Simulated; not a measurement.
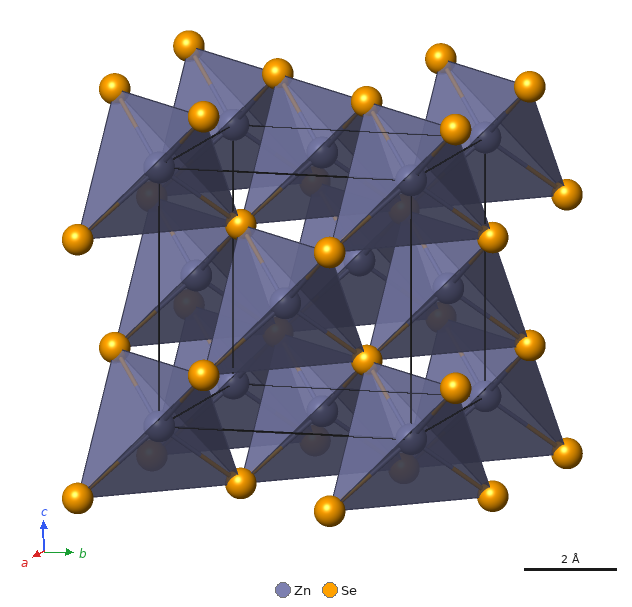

The image is a polyhedral drawing of a crystal, viewed slightly off an axis. The outline marks the drawn cell (a repeat of the simulation cell). A few atoms beyond the faces are included. Cell: a = 5.731 Å, b = 5.731 Å, c = 5.731 Å, α = 90.06°, β = 89.94°, γ = 90.06°.

The formula is ZnSe. Within 0.01 Å the space group is F-43m (No. 216), face-centred cubic: zinc blende (sphalerite type). The cell has 8 atoms, namely 4 Zn, 4 Se. The polyhedra are ZnSe4 tetrahedra; they share corners. Each Zn has four Se in a tetrahedral arrangement at about 2.5 Å. The neighbours of Se are four Zn in a tetrahedral arrangement at about 2.5 Å. The bonds build a three-dimensional framework.

The model was built from a structure based on an entry of the Materials Project. The structure drawn was relaxed with DFT PBE, scalar-relativistic, plane waves, PAW.

Cost: the PBE cell relaxation behind this (2 atoms in its input) took 8.2 s on 4 threads of Arm Neoverse V2, with a peak memory of 0.51 GiB. The host was shared with other jobs. The program was a development build.
